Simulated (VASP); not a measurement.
# TiSiPb: energy above the fitted minimum against volume, fitted and tested on a withheld row

System: TiSiPb, 1 Pb, 1 Ti and 1 Si in the cell, space group P-6m2. It takes the structure of a Materials Project entry for SrSiGe (space group 187 there), with some of its atoms replaced by other elements, volume scaled by an estimate. From the study “A VASP study of TiSiPb (PBE + D4): structure first, properties next”.

Method: Birch-Murnaghan fit, PBE with D4; plane waves and PAW; invented cell (VASP 6.6.1). Spin-orbit coupling is left out, and with elements this heavy it would split and shift bands near the Fermi level. The k-sampling is coarse for a metal, so the Fermi level, pressures and the shape of the cell carry errors. Modes at Γ alone can't show that the crystal is stable at other wave vectors. All values are for a static lattice at zero temperature.

Computed values, one withheld:

```
volume (Å³/atom)  energy above the fitted minimum (eV/atom)
          19.621                                    0.02143
          20.038                                    0.00973
          20.456                                    0.00276
          20.873                                    0.00011
          21.291                                          ?
          21.708                                    0.00572
          22.125                                    0.01342
```

**Question.** Fit the rows given and predict the energy above the fitted minimum at volume = 21.291 Å³/atom.

**Law.** Energy against volume follows the Birch–Murnaghan form, which is a polynomial in the Eulerian strain: third order, a cubic in t = (V/20.873)^(−2/3) − 1. In symbols, E = c0 + c1 t + c2 t² + c3 t³, with energy above the fitted minimum in eV/atom.

**Fit.** Least squares on 6 rows gives c0 = 7.1054e-5, c1 = 0.0546509, c2 = 10.684 and c3 = 1.53259.

```
volume (Å³/atom)          t  computed       fit  computed − fit
          19.621   0.042099   0.02143  0.021422        0.000008
          20.038   0.027591   0.00973  0.009745       -0.000015
          20.456   0.013544   0.00276  0.002775       -0.000015
          20.873          0   0.00011  0.000071        0.000039
          21.708  -0.025811   0.00572  0.005752       -0.000032
          22.125   -0.03809   0.01342  0.013406        0.000014
```

The slope vanishes at t = -0.002559, so the minimum lies at V = 20.873 × (1 + t)^(−3/2) = 20.95 Å³/atom. There B = V d²E/dV² = (4/9)(1 + t)² (d²E/dt²) / V = 72.2 GPa.

**Prediction.** At volume = 21.291 Å³/atom, t = -0.013132, so the law predicts 0.001192 eV/atom. The computed value is 0.00118 eV/atom, 0.000012 below the prediction. The row lies between fitted rows, so this is an interpolation. The miss is smaller than the rms residual of the fit, 0.000023.

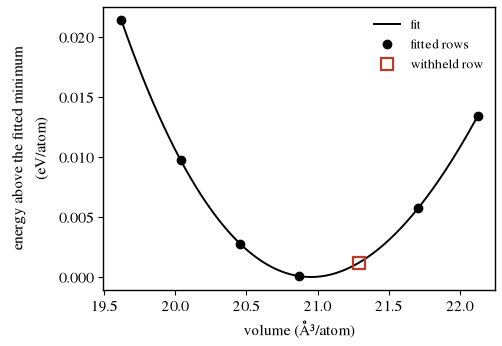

The rows, the fitted law and the withheld row.

Measured cost of this study's runs, whether or not they are used above (VASP, PBE+D4, TiSiPb, 3 atoms, cutoff 400 eV), all on 1 MPI rank of AMD EPYC 7R43 (Zen 3), shared host:

| run | k-mesh | runs | wall time |
| --- | --- | --- | --- |
| cell relaxation | 5×5×4 | 1 | 63 s |
| cell relaxation | 6×6×6 | 1 | 70 s |
| SCF | 6×6×6 | 6 | 21 to 24 s each |
| SCF and bands | 6×6×6 | 1 | 1.7 min |
| SCF and DOS | 9×9×8 | 1 | 56 s |

[Lines on the potential files, build, host, timing and source positions are cut from VASP's logs without a mark.]

[Logs are printed without paths, hosts, clocks, repeated set-up lines and the standing remarks that a program may print on its own settings, such as how far it seeks lower states.]

[Hosts, paths, dates, database ids (printed as entryN), source tags and the programs' standing remarks are cut or masked in the printed files.]

[A measured line is paired with the nearest computed mode of its activity, which favours agreement.]

[In band tables of VASP the shares of atoms and orbitals are scaled to a sum of 1 inside the atoms' spheres.]
